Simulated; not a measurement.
# Counting the atoms in a cell of TiH

TiH, tetragonal, space group P4₂/mmc (No. 131); a = 2.953 Å and c = 4.589 Å. Cell and atoms were relaxed with PBE.

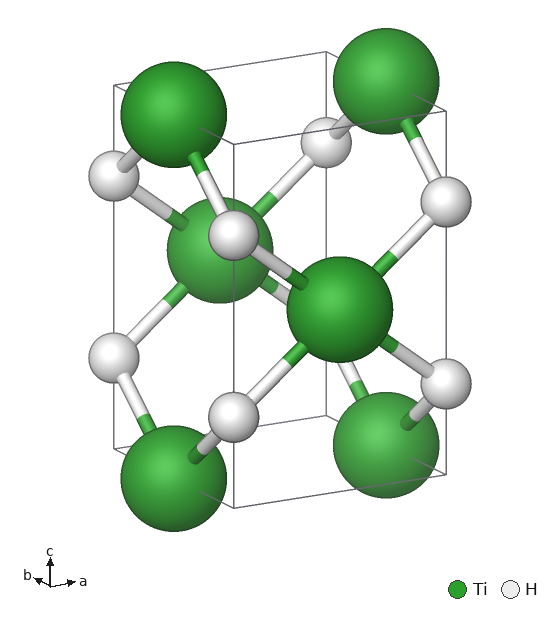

The picture shows more atoms than one cell owns: a corner is shared by eight cells, an edge by four and a face by two. That gives:

| element | place | drawn | share of each | atoms |
| --- | --- | --- | --- | --- |
| Ti | on an edge | 4 | 1/4 | 1 |
| Ti | on a face | 2 | 1/2 | 1 |
| H | on an edge | 8 | 1/4 | 2 |

So the cell holds 2 Ti and 2 H, which is two formula units of TiH.

Its volume is 40.01 Å³ and the atoms in it weigh 97.75 u, so the density is 97.75 × 1.6605 / 40.01 = 4.06 g/cm³.

The structure is taken as given: this run doesn't tell whether it is the form that the compound takes at room conditions.

Run time: 5.4 s on 1 thread of AMD EPYC 9R45 (Zen 5), shared host (cell relaxation, PBE, TiH, 4 atoms, k-mesh 13×13×9, cutoff 420 eV).
